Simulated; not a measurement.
## Angle-resolved view of the (001) face of TiSi2 (24-atom slab)

How far below the vacuum do the levels of the (001) face of TiSi2 (24-atom slab) lie, and where along the normal do they sit?

Method: DFT, PBE, plane-wave PAW, scalar-relativistic; PAW set soft_1.

The database entry behind the starting cell is an old determination (1939), so it need not match the best structure at ambient conditions.

### Step 1. The structure

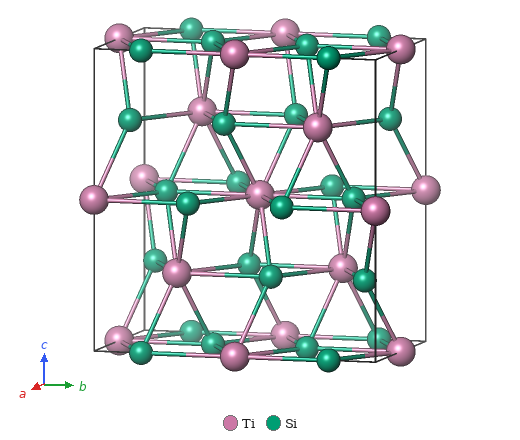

Start, viewed slightly off an axis; titanium pink, silicon teal. This picture shows the conventional cell, with its axes. Some periodic images of atoms are drawn too.

### Step 2. The crystal that the slab is cut from

The crystal itself, as given and without relaxation, is the reference for what the surface changes.

input.yaml reads:

```yaml
crystal:
  lattice:
    - [0.0, 4.118, 4.2615]
    - [2.3865, 0.0, 4.2615]
    - [2.3865, 4.118, 0.0]
  atoms:
    - { symbol: Ti, position: [0.5, 0.5, 0.5] }
    - { symbol: Ti, position: [0.75, 0.75, 0.75] }
    - { symbol: Si, position: [0.833, 0.167, 0.833] }
    - { symbol: Si, position: [0.167, 0.833, 0.167] }
    - { symbol: Si, position: [0.417, 0.083, 0.417] }
    - { symbol: Si, position: [0.083, 0.417, 0.083] }
kpoints:
  mp_grid: { grid: [10, 10, 10] }
scf:
  occupations: { method: fermi_dirac, width: 0.05 }
  n_extra_bands: 12
hamiltonian:
  xc: pbe
  pseudopotentials: { kind: paw, paw: { folder: soft_1 } }
output:
  forces: true
  stress: true
  dos:
    projected: true
    de: 0.05
    e_range: [-30, 12]
    nscf_kmesh: { grid: [16, 16, 16] }
```

Started as:

```bash
$ dft run input.yaml --threads 4 --pin off --max-ram 14336MiB --backend cpu --events-out ev --progress --plain --runs-dir out
```

Numbers of over 12 decimals in the logs are rounded to 6 here.

Output:

```text
scf.n_extra_bands = 12 over 20 filled bands (N_el = 40.0): the run solves 32 bands
Engine: dft, x86_64-unknown-linux-gnu
Pseudopotentials: kind: paw
Pseudopotential: Ti, paw, valence charge 12, recommended cutoff 420 eV (normal), soft_1/Ti.paw
Pseudopotential: Si, paw, valence charge 4, recommended cutoff 420 eV (normal), soft_1/Si.paw
Functional definition: PBE
  parameter kappa = 0.804
  parameter beta = 0.066725
  exchange = pbe_x(kappa = kappa, mu = beta*pi^2/3)
  correlation = pbe_c(beta = beta)
Crystal: 6 atoms, lattice volume = 83.761 Å³
Basis set: ecut = 420 eV, 1617 PW (Γ), exchange–correlation on 80×72×64 points (8 copies of the dense FFT grid, shifted against one another)
Bands: 32, of which v1, the nominal top of the filled ones, is band 20 counted from 1 (19 counted from 0)
Symmetry: 8 space group operations
Space group: Fddd (ITA 70), of the structure as read, at distance tolerance 4.4e-5 Å
k-points: 171 of 1000
Non-local potential: Ti, projectors of the file, l = 0: 3, l = 1: 2, l = 2: 3, l = 3: 1
Non-local potential: Si, projectors of the file, l = 0: 2, l = 1: 2, l = 2: 1
PAW form: soft (Blöchl's): semilocal exchange-correlation on the pseudo side does not see the compensation charge
PAW one-centre angular grid: Ti, 590 points (default); XC on 64 Gauss nodes
PAW one-centre angular grid: Si, 110 points (default); XC on 64 Gauss nodes
Initial density: superposition of atomic densities (chi_scale 0.1, normalization cell, long waves kept (reshape's long-wave potential 0.00 eV rms))
Initial wavefunctions: pseudopotential atomic-orbital guess
Functional: x = pbe(κ = 0.804, μ = 0.219515), c = pbe(β = 0.066725)
SCF iter   1: F=—  HF=-7546.576375 eV  |F-HF|=—  |Δ(HF+E_count)|=         —  Δρ=3.77e-2  dr2=2.15e0  ethr=3.10e-3  ⟨swp⟩=6.0  Hψ=25481  notcnv=0  defer=51
preconditioner: auto → Kerker (q_TF=auto, 2.412 Å⁻¹)  [metal: Δε(μ)=0.026 eV  Ē_g=7.649 eV  σ=0.050 eV  W_gap=0.13  n_scr=16 (ndim 8)  ℏωp=19.9 eV  f_vac=0.000  D(μ)=1.98/eV (n_scr^D=12)]
SCF iter   2: F=—  HF=-7546.176495 eV  |F-HF|=—  |Δ(HF+E_count)|=   4.00e-1  Δρ=2.36e-2  dr2=8.43e-1  ethr=3.10e-3  ⟨swp⟩=1.9  Hψ=7417  notcnv=0  defer=229
SCF iter   3: F=—  HF=-7545.916870 eV  |F-HF|=—  |Δ(HF+E_count)|=   2.60e-1  Δρ=1.55e-3  dr2=1.40e-3  ethr=2.11e-3  ⟨swp⟩=2.1  Hψ=8151  notcnv=0  defer=511
SCF iter   4: F=—  HF=-7545.916638 eV  |F-HF|=—  |Δ(HF+E_count)|=   2.32e-4  Δρ=3.97e-4  dr2=1.14e-4  ethr=3.51e-6  ⟨swp⟩=3.0  Hψ=9978  notcnv=0  defer=551
SCF iter   5: F=—  HF=-7545.916635 eV  |F-HF|=—  |Δ(HF+E_count)|=   2.21e-6  Δρ=6.66e-5  dr2=3.23e-6  ethr=2.85e-7  ⟨swp⟩=2.6  Hψ=6630  notcnv=0  defer=551
SCF iter   6: F=—  HF=-7545.916632 eV  |F-HF|=—  |Δ(HF+E_count)|=   3.73e-6  Δρ=1.16e-5  dr2=9.52e-8  ethr=2.50e-10  ⟨swp⟩=8.8  Hψ=26849  notcnv=0
SCF iter   7: F=-7545.916632 eV  HF=-7545.916632 eV  |F-HF|=4.99e-9  |Δ(HF+E_count)|=   1.87e-8  Δρ=2.79e-6  dr2=7.37e-9  ethr=2.38e-10  ⟨swp⟩=2.0  Hψ=16192  notcnv=0
SCF 1 converged in 7 iterations: F = -7545.916632 eV  dr2 = 7.37e-9
  greatest PAW one-centre occupation: 0.999 electrons in one spin orbital (limit 2), on the Ti atom at site 1 (counted from 0), in its partial waves of l = 0
NSCF: frozen V_eff on 621 k-points
SCF converged after 7 iterations
Free energy (F): -7545.916632 eV
Harris-Foulkes:  -7545.916632 eV  (|F-HF|=4.99e-9)
Internal energy: -7545.899657 eV  (E = F + TS)
E sigma→0 (E₀):  -7545.908144 eV
Entropy (-TS):   -0.016974 eV (-2.829 meV/atom)
Fermi energy:    12.627549 eV
--- Per-component energies (eV) ---
  E_band       = -214.090084
  E_kinetic    = 735.881279
  E_local      = -2136.104048  (includes V_loc(G=0)·N_el)
  E_nonlocal   = 211.030260
  E_hartree    = 910.134537
  E_xc         = -465.339302
  E_vxc        = -491.811872  (∫ρ·V_xc dr)
  E_paw        = -4130.153079  (= ΣΔE_a)
  E_vpaw       = -353.351071  (= ΣTr[D̂ρ^β])
  E_aug_tail   = -0.000014  (compensation charges beyond the density's cutoff)
  E_ewald      = -2671.349290
  E_smearing   = -0.016974  (= −TS)
  E_closure    = 0.000000  (closes the sum)
  Σ components = -7545.916632   (vs F -7545.916632, Δ=0.00e0)
--- Forces (eV/Å), atoms counted from 1 ---
  atom   1  Ti    -0.00000000     0.00000000     0.00000000
  atom   2  Ti     0.00000000     0.00000000     0.00000000
  atom   3  Si     0.00000000     0.20258230     0.00000000
  atom   4  Si     0.00000000    -0.20258230     0.00000000
  atom   5  Si     0.00000000    -0.20258230     0.00000000
  atom   6  Si     0.00000000     0.20258230     0.00000000
  max |Σ_I F_I| component: 0.00e0 eV/Å
--- Stress (GPa, compression-positive) ---
        3.001737       0.000000       0.000000
        0.000000       1.736950       0.000000
        0.000000       0.000000       2.110319
  P = ⅓ Tr σ = 2.2830 GPa (22.830 kbar)
--- Band table (eV; the first three rows and the last of 171) ---
  k-point 0: bands = [... 16 lower, 10.3798, 10.6782, 10.9073, 11.1210, 11.6928, 14.6505, 15.8366, 15.9354, ... 8 higher]
  k-point 1: bands = [... 16 lower, 10.2091, 10.6277, 11.1610, 11.2954, 11.6706, 14.5430, 15.7030, 15.7822, ... 8 higher]
  k-point 2: bands = [... 16 lower, 10.6618, 10.8853, 11.3698, 11.4816, 11.9575, 14.2350, 15.3918, 15.5301, ... 8 higher]
  k-point 170: bands = [... 16 lower, 11.0201, 11.0201, 11.5940, 11.5940, 13.4353, 13.4353, 15.8584, 15.8584, ... 8 higher]
```

It took 46 s on 4 threads of Intel Xeon at 2.50GHz (Skylake/Cascade Lake), shared host; peak memory 0.98 GiB; 2.9 min of CPU time.

Numbers from this step:

```
free energy                                    : -7545.9166 eV
energy at zero smearing                        : -7545.9081 eV
smearing term TS                               : 0.01697 eV
Fermi energy                                   : 12.63 eV
symmetry operations                            : 8
pressure                                       : 2.283 GPa
zero of energy                                 : Fermi level
share of occupied states in no projected shell : 0.0183 of the occupied states in the window
DOS at the Fermi level                         : 2.179 states/eV/cell
```

This run's widths, added to any smearing of the DOS itself: Gaussian 0.1 eV, Lorentzian 0.05 eV plus 0.03 an eV of depth. The intensity by binding energy, zero at the Fermi level; values in % of the maximum within 13 eV:

```tsv
binding energy (eV)	21.2 eV	40.8 eV	100 eV	1486.7 eV	5414.7 eV
0	27.9	27.8	27.1	23.4	8.57
2	48.8	49.7	53.7	88.9	49.0
4	14.0	14.9	18.3	61.8	49.5
6	8.65	9.96	12.5	86.9	88.1
8	8.21	9.69	12.5	96.1	98.8
10	2.77	3.69	5.34	57.6	61.4
12	-	1.35	2.09	32.4	37.7
14	-	0.118	0.162	1.69	1.85
```

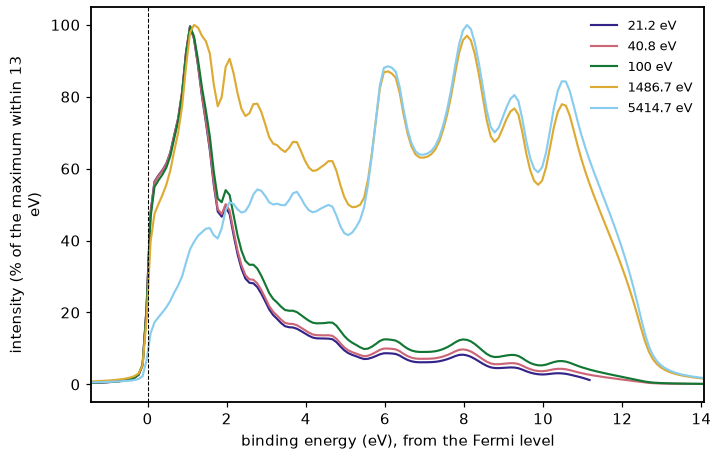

Intensity, plotted against binding energy.

The spectra weight each projected shell by its atomic cross section (Dirac–Hartree–Slater) and angular factor, for unpolarised light with the analyser at 60° from the beam. Broadening, on top of any smearing of the DOS itself: a Gaussian of 0.1 eV and a Lorentzian of 0.05 eV plus 0.03 times the binding energy (full widths), Fermi edge at 20 K. Curves are cut 10 eV under the photon energy, above any shell that the free atom's threshold puts out of reach, or at the lower edge of the window: 11.2 eV at 21.2 eV, 14.1 eV at 40.8 eV, 14.1 eV at 100 eV, 14.1 eV at 1486.7 eV and 14.1 eV at 5414.7 eV. Dipole terms alone, which is rough above 3 keV; no background, satellites or final-state effects.

How the area divides among the shells (%):

```tsv
shell	21.2 eV	40.8 eV	100 eV	1486.7 eV	5414.7 eV
Ti 4s	0.4	0.4	0.5	4.6	8.6
Ti 3d	87.1	82.1	69.8	12.3	1.9
Si 3s	3.7	7.2	10.2	62.2	81.3
Si 3p	8.7	10.2	19.3	20.2	7.7
```

Cross sections used, in Mb an electron:

```tsv
shell	21.2 eV	40.8 eV	100 eV	1486.7 eV	5414.7 eV
Ti 4s	0.081	0.061	0.022	2.3e-4	1.3e-5
Ti 3d	2.5	2.0	0.44	9.2e-5	4.4e-7
Si 3s	0.13	0.19	0.076	5.3e-4	2.1e-5
Si 3p	0.15	0.14	0.070	8.8e-5	1.1e-6
```

At the Fermi level the DOS is 2.18 states/eV a cell, and on the broadened curves Ti 3d holds 70 % of the total there.

(Continued in part 2 of 5.)

[Logs are printed without paths, hosts, clocks, repeated set-up lines and the standing remarks that a program may print on its own settings, such as how far it seeks lower states.]

[Hosts, paths, dates, database ids (printed as entryN), source tags and the programs' standing remarks are cut or masked in the printed files.]

[Maps of the electrostatic potential energy from the program leave out the sawtooth potential of an applied field or a dipole correction, so their vacuum need not be flat; work functions include it.]
